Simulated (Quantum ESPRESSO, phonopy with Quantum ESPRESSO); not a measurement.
AgCl, space group Fm-3m: vibrational modes at Γ.

Method: DFT LDA, scalar-relativistic, plane waves, GBRV ultrasoft pseudopotentials (phonopy with Quantum ESPRESSO 4.10.0 / 7.5). Run with cutoff 40 Ry, 6×6×6 k-mesh, fixed occupations, 2×2×2 supercell, supercell k mesh 3×3×3, displacement 0.02 Å. The supercell is small, so only a few wavevectors are exact.

The database entry behind the starting cell differs from later determinations by our own check (an axis about 1.4 % short against later determinations), so it need not match the best structure at ambient conditions.

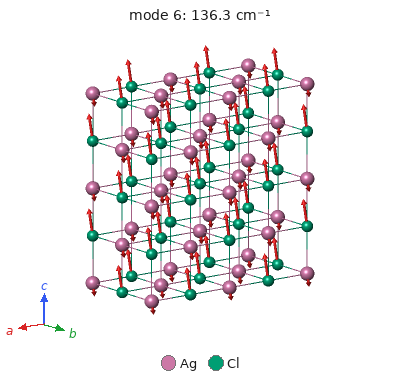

Displacement patterns of mode 6 at Γ; arrows are exaggerated. 2×1×2 conventional cells are drawn. Some periodic images of atoms are drawn too.

Q: Describe the result.

The highest mode in this list at Γ, 136.3 cm⁻¹, is mostly motion of Cl (75 % of the kinetic energy). 2 atoms give 6 modes, of which three are translations at zero and 3 are optical. In the optical mode the centre of mass rests, so Cl takes the share M(Ag)/(M(Cl) + M(Ag)) = 75 % of the kinetic energy.

Measured cost of this study's runs, whether or not they are used above (LDA, AgCl, cutoff 40 Ry), on shared hosts:

| program | run | atoms | k-mesh | supercell | hardware | runs | wall time |
| --- | --- | --- | --- | --- | --- | --- | --- |
| Quantum ESPRESSO's pw.x | SCF | 2 | 6×6×6 | – | 8 MPI ranks of Arm Neoverse V2 | 1 | 1.9 s |
| Quantum ESPRESSO's pw.x | cell relaxation | 2 | 8×8×8 | – | 8 MPI ranks of Arm Neoverse V2 | 1 | 11 s |
| Quantum ESPRESSO's pw.x | SCF | 2 | 8×8×8 | – | 8 MPI ranks of Arm Neoverse V2 | 6 | 2.7 to 2.8 s each |
| Quantum ESPRESSO's ph.x | phonons by linear response | 2 | 8×8×8 | – | 8 MPI ranks of Arm Neoverse V2 | 6 | 50 to 52 s each |
| Quantum ESPRESSO's pw.x | SCF | 16 in the unit cell | 3×3×3 | 2×2×2 | 4 MPI ranks of Arm Neoverse V2 | 5 | 95 s to 1.7 min each |
| Quantum ESPRESSO's pw.x | SCF | 16 in the unit cell | 4×4×4 | 2×2×2 | 4 MPI ranks of Arm Neoverse V2 | 2 | 3.6 min each |

Each time is that of one step. Some steps read the files of earlier runs, which need not all be listed here.

[Hosts, paths, dates, database ids (printed as entryN), source tags and the programs' standing remarks are cut or masked in the printed files.]

[A step with changed settings may run another functional than the one named; its input shows which.]
